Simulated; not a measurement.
## HgPt: single-point calculation

HgPt (P4/mmm, 2 atoms in the cell), computed with DFT, PBE, PAW with the program's default frozen-core files, fully relativistic files with spin-orbit coupling.

The structure derives from an entry of the Crystallography Open Database. It belongs to a series of runs on one base structure; here: spin-orbit coupling on, PAW files.

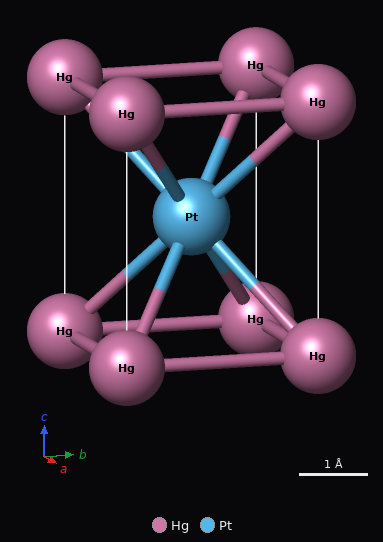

*The input geometry (ball-and-stick view of the cell of the calculation, seen slightly off an axis). An atom can appear more than once, as a periodic image.*

Near neighbours in the periodic cell (some may lie outside the picture): Hg has 4 Hg at 2.97 Å and 8 Pt at 2.84 Å; Pt has 8 Hg at 2.84 Å and 4 Pt at 2.97 Å.

## Input file
```yaml
crystal:
  lattice:
    - [2.971, 0.0, 0.0]
    - [0.0, 2.971, 0.0]
    - [0.0, 0.0, 3.825]
  atoms:
    - { symbol: Hg, position: [0.0, 0.0, 0.0] }
    - { symbol: Pt, position: [0.5, 0.5, 0.5] }
kpoints:
  mp_grid: { grid: [12, 12, 10] }
  band_path:
    path:
      - [0.0, 0.0, 0.0]
      - [0.0, 0.5, 0.0]
      - [0.5, 0.5, 0.0]
      - [0.0, 0.0, 0.0]
      - [0.0, 0.0, 0.5]
      - [0.0, 0.5, 0.5]
      - [0.5, 0.5, 0.5]
      - [0.0, 0.0, 0.5]
      - [0.0, 0.5, 0.0]
    npoints: 5
scf:
  occupations: { method: fermi_dirac, width: 0.03 }
hamiltonian:
  xc: pbe
  pseudopotentials: { kind: paw_fr }
output:
  forces: true
  stress: true
  eigenvalues: true
  efg: { contact_densities: true }
magnetization:
  noncollinear: true
  spin_orbit: true
```

Hardware: 1 thread of Intel Xeon (Sapphire Rapids), 16 GiB of memory available, shared host.

Run as:
```bash
dft run input.yaml --threads 1 --pin off --max-ram 2048MiB --backend cpu --events-out ev --progress --plain --runs-dir out
```

## What the program printed
```
Engine: dft, x86_64-unknown-linux-gnu
Pseudopotentials: kind: paw_fr
Pseudopotential: Hg, paw_fr, valence charge 20, recommended cutoff 420 eV (normal), Hg.paw#standard-fr
Pseudopotential: Pt, paw_fr, valence charge 18, recommended cutoff 420 eV (normal), Pt.paw#standard-fr
Functional definition: PBE
  parameter kappa = 0.804
  parameter beta = 0.06672455060314922
  exchange = pbe_x(kappa = kappa, mu = beta*pi^2/3)
  correlation = pbe_c(beta = beta)
non-collinear run that drives no moment, with spin-orbit: no starting moment large enough to seed its density (crystal.atoms[].spin), no starting occupations that ask for one, no magnetisation constraint and no magnetic field, so the semilocal B_xc is pinned to zero
Crystal: 2 atoms, lattice volume = 33.763 Å³
Basis set: ecut = 420 eV, 633 PW (Γ), exchange–correlation on 40×40×54 points (8 copies of the dense FFT grid, shifted against one another)
Bands: 46, of which v1, the nominal top of the filled ones, is band 38 counted from 1 (37 counted from 0)
Symmetry: 16 space group operations + 16 with time reversal
Magnetic group: BNS 123.340 (UNI 1000), of the structure as read, at distance tolerance 3.2e-5 Å
k-points: 168 of 1440
Projection manifold: j_resolved (fully-relativistic pseudo-atomic orbitals)
Non-local potential: Hg, projectors of the file, l = 0: 3, l = 1: 4, l = 2: 4, l = 3: 2
Non-local potential: Pt, projectors of the file, l = 0: 3, l = 1: 4, l = 2: 4, l = 3: 2
PAW form: soft (Blöchl's): semilocal exchange-correlation on the pseudo side does not see the compensation charge
PAW one-centre angular grid: Hg, 590 points (default); XC on 64 Gauss nodes
PAW one-centre angular grid: Pt, 590 points (default); XC on 64 Gauss nodes
Initial density: superposition of atomic densities (chi_scale 0.1, normalization cell, long waves kept (reshape's long-wave potential 0.00 eV rms))
Initial wavefunctions: pseudopotential atomic-orbital guess
Functional: x = pbe(κ = 0.804, μ = 0.2195149727645171), c = pbe(β = 0.06672455060314922)
SCF iter   1: F=—  HF=-26411.999632 eV  |F-HF|=—  |Δ(HF+E_count)|=         —  Δρ=6.90e-2  dr2=1.83e0  dr2_m=0.00e0 (ungated)  ethr=3.10e-3  |M|=0.00e0 ∫|m|=0.00e0 μB  |m|>n=0.0e0 m-floor=0.0e0 τ_xc=0.0e0  β_m=0.30  ⟨swp⟩=7.3  Hψ=16426  notcnv=0  defer=2
preconditioner: auto → Kerker (q_TF=auto, 2.783 Å⁻¹)  [metal: Δε(μ)=0.003 eV  Ē_g=11.279 eV  σ=0.030 eV  W_gap=0.02  n_scr=14 (ndim 8)  ℏωp=30.0 eV  f_vac=0.000  D(μ)=0.79/eV (n_scr^D=2)]
spin=Noncollinear: Kerker preconditioning applied to the charge; magnetization (m_x, m_y, m_z) channels mix plain (no charge-response kernel on spin).
SCF iter   2: F=—  HF=-26411.708799 eV  |F-HF|=—  |Δ(HF+E_count)|=   2.91e-1  Δρ=4.23e-2  dr2=6.41e-1  dr2_m=0.00e0 (ungated)  ethr=3.10e-3  |M|=0.00e0 ∫|m|=0.00e0 μB  |m|>n=0.0e0 m-floor=0.0e0 τ_xc=0.0e0  β_m=0.52  ⟨swp⟩=2.0  Hψ=4965  notcnv=0  defer=430
SCF iter   3: F=—  HF=-26411.572252 eV  |F-HF|=—  |Δ(HF+E_count)|=   1.37e-1  Δρ=1.05e-2  dr2=3.45e-2  dr2_m=0.00e0 (ungated)  ethr=1.69e-3  |M|=0.00e0 ∫|m|=0.00e0 μB  |m|>n=0.0e0 m-floor=0.0e0 τ_xc=0.0e0  β_m=0.76  ⟨swp⟩=2.0  Hψ=4981  notcnv=0  defer=442
SCF iter   4: F=—  HF=-26411.572009 eV  |F-HF|=—  |Δ(HF+E_count)|=   2.43e-4  Δρ=3.27e-3  dr2=3.59e-3  dr2_m=0.00e0 (ungated)  ethr=9.09e-5  |M|=0.00e0 ∫|m|=0.00e0 μB  |m|>n=0.0e0 m-floor=0.0e0 τ_xc=0.0e0  β_m=0.88  ⟨swp⟩=2.8  Hψ=7240  notcnv=0  defer=450
SCF iter   5: F=—  HF=-26411.571449 eV  |F-HF|=—  |Δ(HF+E_count)|=   5.60e-4  Δρ=7.91e-4  dr2=1.98e-4  dr2_m=0.00e0 (ungated)  ethr=9.45e-6  |M|=0.00e0 ∫|m|=0.00e0 μB  |m|>n=0.0e0 m-floor=0.0e0 τ_xc=0.0e0  β_m=0.94  ⟨swp⟩=2.1  Hψ=5526  notcnv=0  defer=450
SCF iter   6: F=—  HF=-26411.571421 eV  |F-HF|=—  |Δ(HF+E_count)|=   2.85e-5  Δρ=2.58e-4  dr2=3.64e-5  dr2_m=0.00e0 (ungated)  ethr=5.22e-7  |M|=0.00e0 ∫|m|=0.00e0 μB  |m|>n=0.0e0 m-floor=0.0e0 τ_xc=0.0e0  β_m=0.96  ⟨swp⟩=2.0  Hψ=5690  notcnv=0  defer=450
SCF iter   7: F=—  HF=-26411.571418 eV  |F-HF|=—  |Δ(HF+E_count)|=   2.63e-6  Δρ=6.49e-5  dr2=2.48e-6  dr2_m=0.00e0 (ungated)  ethr=9.58e-8  |M|=0.00e0 ∫|m|=0.00e0 μB  |m|>n=0.0e0 m-floor=0.0e0 τ_xc=0.0e0  β_m=0.98  ⟨swp⟩=2.3  Hψ=4747  notcnv=0  defer=450
SCF iter   8: F=—  HF=-26411.571417 eV  |F-HF|=—  |Δ(HF+E_count)|=   5.24e-7  Δρ=1.58e-5  dr2=1.06e-7  dr2_m=0.00e0 (ungated)  ethr=6.52e-9  |M|=0.00e0 ∫|m|=0.00e0 μB  |m|>n=0.0e0 m-floor=0.0e0 τ_xc=0.0e0  β_m=0.99  ⟨swp⟩=2.0  Hψ=5091  notcnv=0  defer=450
SCF iter   9: F=-26411.571417 eV  HF=-26411.571417 eV  |F-HF|=6.73e-10  |Δ(HF+E_count)|=   8.40e-9  Δρ=4.13e-6  dr2=5.75e-9  dr2_m=0.00e0 (ungated)  ethr=2.63e-10  |M|=0.00e0 ∫|m|=0.00e0 μB  |m|>n=0.0e0 m-floor=0.0e0 τ_xc=0.0e0  ⟨swp⟩=8.8  Hψ=13477  notcnv=0
SCF 1 converged in 9 iterations: F = -26411.571417 eV  dr2 = 5.75e-9
  greatest PAW one-centre occupation: 1.000 electrons in one spin orbital (limit 2), on the Hg atom at site 0 (counted from 0), in its partial waves of l = 0
NSCF: frozen V_eff on 41 k-points
SCF converged after 9 iterations
Magnetization: |M| = 0.0000 μB,  M = (+0.0000, +0.0000, +0.0000) μB
Absolute magnetization: 0.0000 μB (∫|m|)
  site 0: m = (+0.0000, +0.0000, +0.0000) μB, |m| = 0.0000 μB  (R = 1.17 Å)
  site 1: m = (+0.0000, +0.0000, +0.0000) μB, |m| = 0.0000 μB  (R = 1.17 Å)
Free energy (F): -26411.571417 eV
Harris-Foulkes:  -26411.571417 eV  (|F-HF|=6.73e-10)
Internal energy: -26411.569797 eV  (E = F + TS)
E sigma→0 (E₀):  -26411.570607 eV
Entropy (-TS):   -0.001621 eV (-0.810 meV/atom)
Fermi energy:    21.466659 eV
--- Per-component energies (eV) ---
  E_band       = -435.155895
  E_kinetic    = 1244.668818
  E_local      = -3563.726210  (includes V_loc(G=0)·N_el)
  E_nonlocal   = 245.447499
  E_hartree    = 1460.942565
  E_xc         = -484.251368
  E_vxc        = -568.082222  (∫ρ·V_xc dr)
  E_paw        = -19453.759878  (= ΣΔE_a)
  E_vpaw       = -715.348086  (= ΣTr[D̂ρ^β])
  E_aug_tail   = 0.001073  (compensation charges beyond the density's cutoff)
  E_ewald      = -5860.892296
  E_smearing   = -0.001621  (= −TS)
  E_closure    = -0.000000  (closes the sum)
  Σ components = -26411.571417   (vs F -26411.571417, Δ=0.00e0)
--- Forces (eV/Å), atoms counted from 1 ---
  atom   1  Hg    -0.00000000     0.00000000     0.00000000
  atom   2  Pt     0.00000000    -0.00000000     0.00000000
  max |Σ_I F_I| component: 2.92e-29 eV/Å
--- Stress (GPa, compression-positive) ---
       10.711974       0.000000       0.000000
        0.000000      10.711974       0.000000
        0.000000       0.000000      11.330568
  P = ⅓ Tr σ = 10.9182 GPa (109.182 kbar)
--- PAW observables at the nuclei: V_zz in 10²¹ V/m², potentials from the cell's mean, atoms counted from 1 ---
  atom   1  Hg V_zz =   -10.511468   η = 0.0000   by run symmetry: allowed
            electrostatic potential = -16894.553456 V   contact ρ = 14290169.433806 e/Å³
  atom   2  Pt V_zz =    +9.504529   η = 0.0000   by run symmetry: allowed
            electrostatic potential = -16205.046636 V   contact ρ = 12210658.669513 e/Å³
--- Band table (eV; the first three rows and the last of 168) ---
  k-point 0: bands = ["-93.5584", "-93.5584", "-76.4005", "-76.4005", "-55.6338", "-55.6338", "-41.7520", "-41.7520", "-37.3615", "-37.3615", "-37.3558", "-37.3558", "-26.8259", "-26.8259", "-26.7548", "-26.7548", "10.7883", "10.7883", "12.3075", "12.3075", "12.4591", "12.4591", "14.2004", "14.2004", "14.5013", "14.5013", "15.4051", "15.4051", "17.3744", "17.3744", "18.3166", "18.3166", "19.9456", "19.9456", "20.1247", "20.1247", "20.9375", "20.9375", "22.6905", "22.6905", "28.2510", "28.2510", "29.0227", "29.0227", "30.4127", "30.4127"]
  k-point 1: bands = ["-93.5584", "-93.5584", "-76.4005", "-76.4005", "-55.6338", "-55.6338", "-41.7520", "-41.7520", "-37.3616", "-37.3616", "-37.3557", "-37.3557", "-26.8267", "-26.8267", "-26.7548", "-26.7548", "10.9139", "10.9139", "12.3253", "12.3253", "12.5047", "12.5047", "14.2275", "14.2275", "14.5256", "14.5256", "15.4199", "15.4199", "17.3204", "17.3204", "18.2327", "18.2327", "19.7904", "19.7904", "20.0640", "20.0640", "20.8639", "20.8639", "22.0159", "22.0159", "28.7012", "28.7012", "29.8209", "29.8209", "30.7141", "30.7141"]
  k-point 2: bands = ["-93.5584", "-93.5584", "-76.4005", "-76.4005", "-55.6338", "-55.6338", "-41.7522", "-41.7522", "-37.3618", "-37.3618", "-37.3556", "-37.3556", "-26.8287", "-26.8287", "-26.7550", "-26.7550", "11.2730", "11.2730", "12.3729", "12.3729", "12.6409", "12.6409", "14.3019", "14.3019", "14.5930", "14.5930", "15.4603", "15.4603", "17.1758", "17.1758", "17.9374", "17.9374", "19.3339", "19.3339", "19.8842", "19.8842", "20.7061", "20.7061", "20.8235", "20.8235", "29.6244", "29.6244", "31.5588", "31.5588", "31.8568", "31.8568"]
  k-point 167: bands = ["-93.5552", "-93.5552", "-76.3925", "-76.3925", "-55.6468", "-55.6468", "-41.7825", "-41.7825", "-37.4263", "-37.4263", "-37.3772", "-37.3772", "-26.8980", "-26.8980", "-26.8609", "-26.8609", "12.5794", "12.5794", "12.8687", "12.8687", "13.8684", "13.8684", "15.2949", "15.2949", "16.0309", "16.0309", "16.2798", "16.2798", "16.7167", "16.7167", "16.8343", "16.8343", "19.7390", "19.7390", "21.3579", "21.3579", "23.1940", "23.1940", "26.4281", "26.4281", "26.6669", "26.6669", "26.9281", "26.9281", "27.8744", "27.8744"]
```

## Results in brief

| quantity | value |
| --- | --- |
| outcome | converged |
| space group (tolerance 0.01 Å) | P4/mmm (123) |
| electrons treated | 38 |
| free energy | −26411.5714 eV |
| Fermi energy | 21.467 eV |
| net moment of the cell | 0.00 μB |
| integrated absolute moment | 0.00 μB |
| pressure | 10.92 GPa |
| field gradient V_zz (10²¹ V/m²) | Hg −10.51, Pt 9.50 |
| largest force (length of the vector) | under 0.001 eV/Å |
| wall time | 34 s |
| peak memory | 0.9 GiB |

The cell is under a pressure of 10.9 GPa at this level, so it is not at its equilibrium volume.
